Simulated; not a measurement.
# Run report: InP, single-point calculation

- system: InP (16 atoms in the cell)
- method: DFT PBE, scalar-relativistic, plane waves, PAW, no spin polarisation

The structure derives from a Materials Project entry. It belongs to a series of runs on one base structure; here: the perfect crystal in a cell of 16 atoms. Figures and captions count atoms from 1; the log counts them from 0 in places.

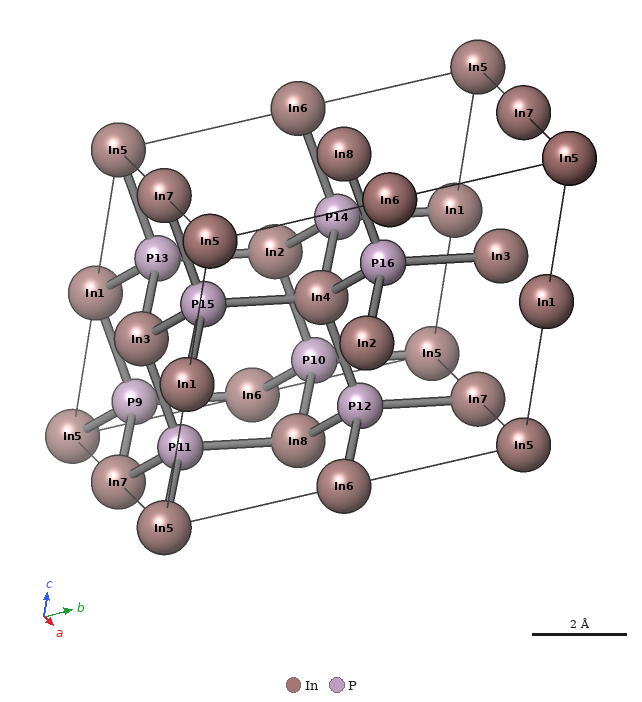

*The input geometry (ball-and-stick view of the cell of the calculation, seen slightly off an axis; atoms are numbered from 1 in the order of the input).*

Near neighbours in the crystal (not all of them lie inside the picture): In has 4 P at 2.58 Å; P has 4 In at 2.58 Å.

Key numbers:

```csv
quantity,value
outcome,converged
space group (tolerance 0.01 Å),F-43m (216)
electrons treated,144
free energy,−50831.9664 eV
Fermi energy,6.603 eV
gap on the k-point mesh,0.44 eV
pressure,−0.03 GPa
largest force (length of the vector),under 0.001 eV/Å
hardware,"4 threads of Intel Xeon @ 2.70GHz, 189 GiB of memory available, shared host"
wall time,6.2 s (CPU time 19 s)
peak memory,0.98 GiB
```

Input file:
```yaml
crystal:
  lattice:
    - [0.0, 5.9597881066, -5.9597881066]
    - [5.9597881066, 5.9597881066, 0.0]
    - [5.9597881066, 0.0, -5.9597881066]
  atoms:
    - { symbol: In, position: [0.0, 0.0, 0.5] }
    - { symbol: In, position: [0.0, 0.5, 0.5] }
    - { symbol: In, position: [0.5, 0.0, 0.5] }
    - { symbol: In, position: [0.5, 0.5, 0.5] }
    - { symbol: In, position: [0.0, 0.0, 1.0] }
    - { symbol: In, position: [0.0, 0.5, 1.0] }
    - { symbol: In, position: [0.5, 0.0, 1.0] }
    - { symbol: In, position: [0.5, 0.5, 1.0] }
    - { symbol: P, position: [0.125, 0.125, 0.125] }
    - { symbol: P, position: [0.125, 0.625, 0.125] }
    - { symbol: P, position: [0.625, 0.125, 0.125] }
    - { symbol: P, position: [0.625, 0.625, 0.125] }
    - { symbol: P, position: [0.125, 0.125, 0.625] }
    - { symbol: P, position: [0.125, 0.625, 0.625] }
    - { symbol: P, position: [0.625, 0.125, 0.625] }
    - { symbol: P, position: [0.625, 0.625, 0.625] }
basis:
  ecutwfc: 420
  xc_grid: 2
kpoints:
  mp_grid: { grid: [3, 3, 3], shift: [0.0, 0.0, 0.0] }
hamiltonian:
  xc: pbe
scf:
  occupations: { method: gaussian, width: 0.02 }
output:
  forces: true
  stress: true
  eigenvalues: true
```

Launched with:
```bash
dft run input.yaml --threads 4 --pin off --max-ram 8192MiB --backend cpu --events-out ev --progress --plain --runs-dir out
```

What the program printed:
```
Engine: dft, x86_64-unknown-linux-gnu
Pseudopotentials: kind: paw
Pseudopotential: In, paw, valence charge 13, recommended cutoff 420 eV (normal), In.paw
Pseudopotential: P, paw, valence charge 5, recommended cutoff 420 eV (normal), P.paw
Functional definition: PBE
  parameter kappa = 0.804
  parameter beta = 0.06672455060314922
  exchange = pbe_x(kappa = kappa, mu = beta*pi^2/3)
  correlation = pbe_c(beta = beta)
Crystal: 16 atoms, lattice volume = 423.372 Å³
Basis set: ecut = 420 eV, 8363 PW (Γ), exchange–correlation on 120×120×120 points (8 copies of the dense FFT grid, shifted against one another)
Bands: 88, of which v1, the nominal top of the filled ones, is band 72 counted from 1 (71 counted from 0)
Symmetry: 192 space group operations
Space group: F-43m (ITA 216), of the structure as read, at distance tolerance 7.5e-5 Å
k-points: 4 of 27 (time reversal used)
Non-local potential: In, projectors of the file, l = 0: 2, l = 1: 2, l = 2: 2, l = 3: 2
Non-local potential: P, projectors of the file, l = 0: 2, l = 1: 2, l = 2: 2
PAW form: soft (Blöchl's): semilocal exchange-correlation on the pseudo side does not see the compensation charge
PAW one-centre angular grid: In, 590 points (default); XC on 64 Gauss nodes
PAW one-centre angular grid: P, 110 points (default); XC on 64 Gauss nodes
Initial density: superposition of atomic densities (neutral atoms: chi_scale 0, normalization atom), corrected by the library's trained network
Initial wavefunctions: pseudopotential atomic-orbital guess
Functional: x = pbe(κ = 0.804, μ = 0.2195149727645171), c = pbe(β = 0.06672455060314922)
SCF iter   1: F=—  HF=-50831.973699 eV  |F-HF|=—  |Δ(HF+E_count)|=         —  Δρ=1.53e-3  dr2=2.25e-2  ethr=1.77e-3  ⟨swp⟩=8.0  Hψ=1597  notcnv=0  defer=8
preconditioner: auto → Resta (q_TF=auto, 2.279 Å⁻¹)  ε∞=3.7  [insulator: Δε(μ)=0.426 eV  Ē_g=13.115 eV  σ=0.020 eV  W_gap=1.00  n_scr=64 (ndim 8)  ℏωp=21.7 eV  f_vac=0.030  D(μ)=0.00/eV (n_scr^D=0)  ε∞_Penn≈3.7]
SCF iter   2: F=—  HF=-50831.965479 eV  |F-HF|=—  |Δ(HF+E_count)|=   8.22e-3  Δρ=7.23e-4  dr2=4.80e-3  ethr=1.56e-5  ⟨swp⟩=2.2  Hψ=719  notcnv=0  defer=40
SCF iter   3: F=—  HF=-50831.965740 eV  |F-HF|=—  |Δ(HF+E_count)|=   2.61e-4  Δρ=2.21e-4  dr2=3.56e-4  ethr=3.33e-6  ⟨swp⟩=2.0  Hψ=440  notcnv=0  defer=20
automatic band count: iteration 3 solves 83 bands in place of 88: the levels show a gap, and the empty bands left out lie too high to hold charge; the band table lists the bands solved (type scf.n_extra_bands for more)
SCF iter   4: F=—  HF=-50831.966145 eV  |F-HF|=—  |Δ(HF+E_count)|=   4.05e-4  Δρ=7.59e-5  dr2=4.95e-5  ethr=2.47e-7  ⟨swp⟩=2.0  Hψ=435  notcnv=0  defer=20
SCF iter   5: F=—  HF=-50831.966412 eV  |F-HF|=—  |Δ(HF+E_count)|=   2.67e-4  Δρ=1.61e-5  dr2=9.44e-7  ethr=3.44e-8  ⟨swp⟩=2.0  Hψ=575  notcnv=0  defer=20
SCF iter   6: F=-50831.966414 eV  HF=-50831.966414 eV  |F-HF|=8.07e-8  |Δ(HF+E_count)|=   2.67e-6  Δρ=3.13e-6  dr2=3.95e-8  ethr=6.94e-11  ⟨swp⟩=12.0  Hψ=1606  notcnv=0
SCF 1 converged in 6 iterations: F = -50831.966414 eV  dr2 = 3.95e-8
  greatest PAW one-centre occupation: 0.981 electrons in one spin orbital (limit 2), on the In atom at site 7 (counted from 0), in its partial waves of l = 2
```

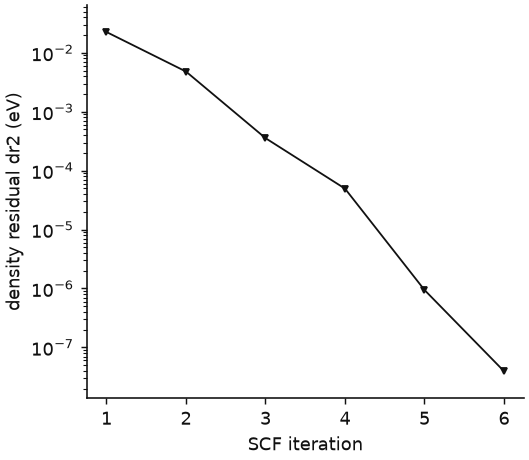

*Convergence of the self-consistent field: density residual dr2 against the SCF iteration.*

The residual falls at every step.

```
SCF converged after 6 iterations
Free energy (F): -50831.966414 eV
Harris-Foulkes:  -50831.966414 eV  (|F-HF|=8.07e-8)
Internal energy: -50831.966414 eV  (E = F + TS)
E sigma→0 (E₀):  -50831.966414 eV
Fermi energy:    6.603074 eV
--- Per-component energies (eV) ---
  E_band       = -489.433486
  E_kinetic    = 2498.020998
  E_local      = -11427.597188  (includes V_loc(G=0)·N_el)
  E_nonlocal   = 3210.369662
  E_hartree    = 4500.402626
  E_xc         = -2207.976177
  E_vxc        = -1272.486807  (∫ρ·V_xc dr)
  E_paw        = -37801.393757  (= ΣΔE_a)
  E_vpaw       = -2498.550688  (= ΣTr[D̂ρ^β])
  E_aug_tail   = 0.000226  (compensation charges beyond the density's cutoff)
  E_ewald      = -9603.792804
  E_smearing   = -0.000000  (= −TS)
  E_closure    = -0.000000  (closes the sum)
  Σ components = -50831.966414   (vs F -50831.966414, Δ=0.00e0)
--- Forces (eV/Å), atoms counted from 1 ---
  atom   1  In     0.00000000     0.00000000    -0.00000000
  atom   2  In     0.00000000     0.00000000     0.00000000
  atom   3  In     0.00000000     0.00000000     0.00000000
  atom   4  In     0.00000000     0.00000000    -0.00000000
  atom   5  In     0.00000000    -0.00000000     0.00000000
  atom   6  In     0.00000000     0.00000000     0.00000000
  atom   7  In     0.00000000     0.00000000     0.00000000
  atom   8  In     0.00000000     0.00000000     0.00000000
  atom   9  P     -0.00000000    -0.00000000     0.00000000
  atom  10  P     -0.00000000    -0.00000000     0.00000000
  atom  11  P     -0.00000000    -0.00000000     0.00000000
  atom  12  P     -0.00000000    -0.00000000     0.00000000
  atom  13  P     -0.00000000    -0.00000000     0.00000000
  atom  14  P     -0.00000000    -0.00000000     0.00000000
  atom  15  P     -0.00000000    -0.00000000     0.00000000
  atom  16  P     -0.00000000    -0.00000000     0.00000000
  max |Σ_I F_I| component: 8.47e-16 eV/Å
--- Stress (GPa, compression-positive) ---
       -0.028485      -0.000000      -0.000000
       -0.000000      -0.028485      -0.000000
       -0.000000       0.000000      -0.028485
  P = ⅓ Tr σ = -0.0285 GPa (-0.285 kbar)
--- Band table (eV) ---
  k-point 0: bands = ["-7.8757", "-7.8757", "-7.8757", "-7.8172", "-7.8172", "-7.8172", "-7.8172", "-7.7206", "-7.7206", "-7.7206", "-7.6877", "-7.6877", "-7.6877", "-7.6877", "-7.6877", "-7.6877", "-7.6877", "-7.6877", "-7.6336", "-7.6336", "-7.6336", "-7.6329", "-7.6329", "-7.6329", "-7.6329", "-7.6329", "-7.6329", "-7.5923", "-7.5923", "-7.5809", "-7.5809", "-7.5809", "-7.5809", "-7.5809", "-7.5809", "-7.5809", "-7.5809", "-7.5629", "-7.5629", "-7.5629", "-4.8030", "-3.2382", "-3.2382", "-3.2382", "-3.2382", "-2.6399", "-2.6399", "-2.6399", "0.8418", "0.8418", "0.8418", "0.9076", "0.9076", "0.9076", "0.9076", "4.2255", "4.2255", "4.2255", "4.2255", "4.2255", "4.2255", "5.4818", "5.4818", "5.4818", "5.4818", "5.4818", "5.4818", "5.4818", "5.4818", "6.3831", "6.3831", "6.3831", "6.8221", "7.7614", "7.7614", "7.7614", "7.7614", "8.2271", "8.2271", "8.2271", "8.6458", "8.6458", "8.6458"]
  k-point 1: bands = ["-7.8558", "-7.8558", "-7.8558", "-7.8247", "-7.8247", "-7.8247", "-7.7942", "-7.7460", "-7.7101", "-7.7101", "-7.6934", "-7.6934", "-7.6807", "-7.6807", "-7.6807", "-7.6726", "-7.6726", "-7.6726", "-7.6525", "-7.6525", "-7.6525", "-7.6447", "-7.6447", "-7.6447", "-7.6204", "-7.6204", "-7.6204", "-7.5952", "-7.5952", "-7.5952", "-7.5918", "-7.5918", "-7.5864", "-7.5864", "-7.5781", "-7.5781", "-7.5781", "-7.5696", "-7.5696", "-7.5696", "-4.5144", "-3.7752", "-3.1266", "-3.1266", "-3.1266", "-2.8370", "-2.8370", "-2.8370", "1.1316", "1.1316", "1.1316", "1.1593", "1.1593", "1.1593", "1.9819", "3.7939", "3.7939", "3.7939", "4.2212", "4.3485", "4.3485", "4.3485", "4.4824", "4.4824", "4.4824", "5.0950", "5.0950", "5.0950", "5.6642", "5.6642", "6.1031", "6.1031", "7.9094", "8.0046", "8.6590", "8.6590", "8.6591", "8.8644", "8.8644", "8.8644", "9.7654", "9.7654", "9.7654"]
  k-point 2: bands = ["-7.8548", "-7.8548", "-7.8415", "-7.8143", "-7.8143", "-7.8143", "-7.8143", "-7.7649", "-7.6993", "-7.6993", "-7.6834", "-7.6834", "-7.6834", "-7.6834", "-7.6790", "-7.6790", "-7.6790", "-7.6790", "-7.6599", "-7.6599", "-7.6555", "-7.6555", "-7.6389", "-7.6389", "-7.6220", "-7.6154", "-7.6154", "-7.6010", "-7.5896", "-7.5896", "-7.5896", "-7.5896", "-7.5858", "-7.5858", "-7.5858", "-7.5858", "-7.5849", "-7.5738", "-7.5738", "-7.5703", "-4.4189", "-3.4222", "-3.3190", "-3.3190", "-3.3190", "-3.3190", "-2.5930", "-2.5930", "0.9428", "0.9428", "1.4809", "1.4809", "1.4809", "1.4809", "2.0318", "3.7708", "3.7708", "3.8065", "3.8065", "4.1866", "4.1866", "4.1866", "4.1866", "4.2131", "4.6214", "4.6214", "5.4444", "5.4444", "5.4444", "5.4444", "5.6337", "5.6337", "8.4928", "8.8183", "8.9565", "8.9565", "8.9565", "8.9565", "9.1813", "9.5352", "9.6777", "9.6777", "9.8993"]
  k-point 3: bands = ["-7.8388", "-7.8379", "-7.8379", "-7.8297", "-7.8297", "-7.8031", "-7.8031", "-7.7791", "-7.6978", "-7.6929", "-7.6843", "-7.6843", "-7.6800", "-7.6800", "-7.6752", "-7.6752", "-7.6747", "-7.6747", "-7.6691", "-7.6592", "-7.6592", "-7.6540", "-7.6501", "-7.6501", "-7.6079", "-7.6079", "-7.6047", "-7.6047", "-7.6034", "-7.6033", "-7.6033", "-7.5964", "-7.5858", "-7.5820", "-7.5808", "-7.5808", "-7.5786", "-7.5786", "-7.5769", "-7.5769", "-4.0690", "-3.8210", "-3.8210", "-3.2007", "-3.2007", "-2.7770", "-2.7763", "-2.7763", "1.0717", "1.0717", "1.1048", "1.6394", "1.6394", "2.5279", "2.5279", "3.0414", "3.2311", "3.4940", "3.4940", "3.8669", "3.8669", "4.4593", "4.4593", "4.7940", "4.7940", "4.8110", "4.8348", "4.9811", "4.9811", "5.1706", "5.1706", "5.9730", "8.8815", "8.9828", "9.0056", "9.0056", "9.8029", "9.8029", "9.8945", "9.8945", "10.0511", "10.0511", "10.1143"]
```

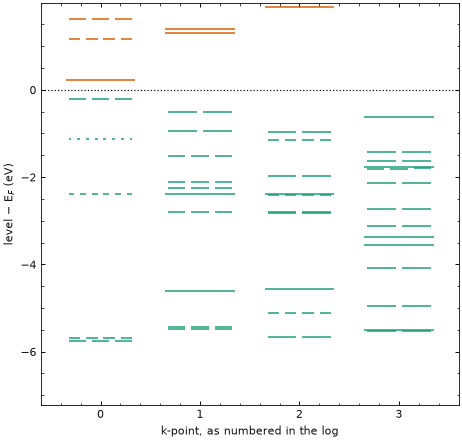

*Kohn–Sham levels near the Fermi level (dotted) at the few k-points that the log prints; levels within 0.02 eV of each other stand side by side.*

Among these points the highest filled and lowest empty levels are 0.44 eV apart, which is the gap on the mesh.
